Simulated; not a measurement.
# Reflection and absorption of ZnWO₄

ZnWO₄ (space group P2/c, No. 13); a = 4.699 Å, b = 5.729 Å, c = 4.937 Å and β = 90.6°. The run used PBEsol and spin–orbit coupling, for independent particles, on a mesh of 6 × 4 × 4 k-points with the bands interpolated in between, with Gaussian lines of 0.17 eV full width. The curves follow from the dielectric function for the field along y.

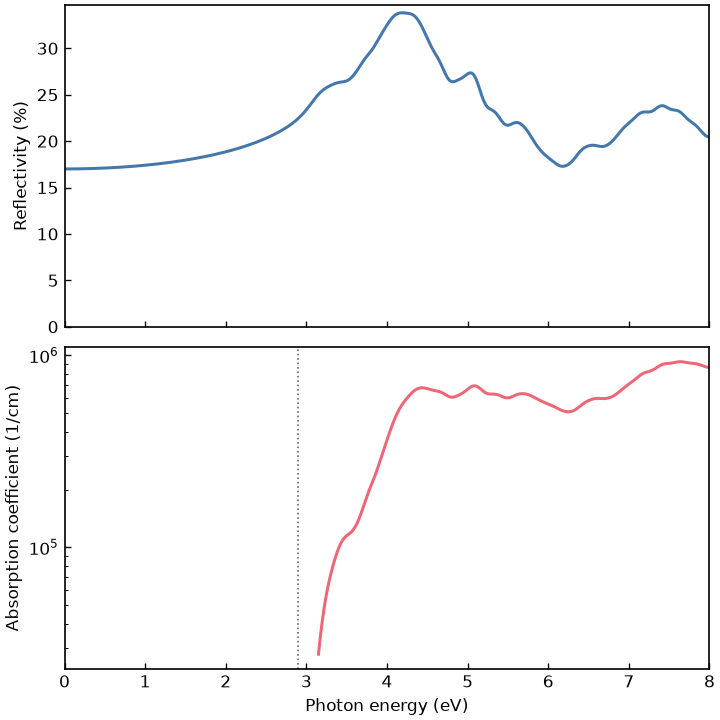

At normal incidence a surface in air reflects 18.8 % of light of 2.0 eV. In the range shown reflectivity peaks at 4.2 eV with 34 %. The dotted line marks the smallest vertical gap, 2.89 eV. The absorption curve is drawn from 3.1 eV on, since nearer the gap the width of the lines shapes it. At 4.0 eV the coefficient is 360000 per cm, so the intensity falls to 1/e within 27.6 nm.

Excitons are missing, so measured absorption is stronger near its onset. Local fields are left out too. The gap of PBEsol is as a rule too small: direct transitions that show just above it here may need more energy in the real crystal.

Values given without a source come from calculations.

Measured cost: 9.7 min on 8 threads of Intel Xeon at 2.70GHz, shared host (SCF, optical response and bands, PBEsol, spin-orbit, ZnWO4, 12 atoms, k-mesh 4×4×4, cutoff 420 eV, dense mesh 6×4×4).
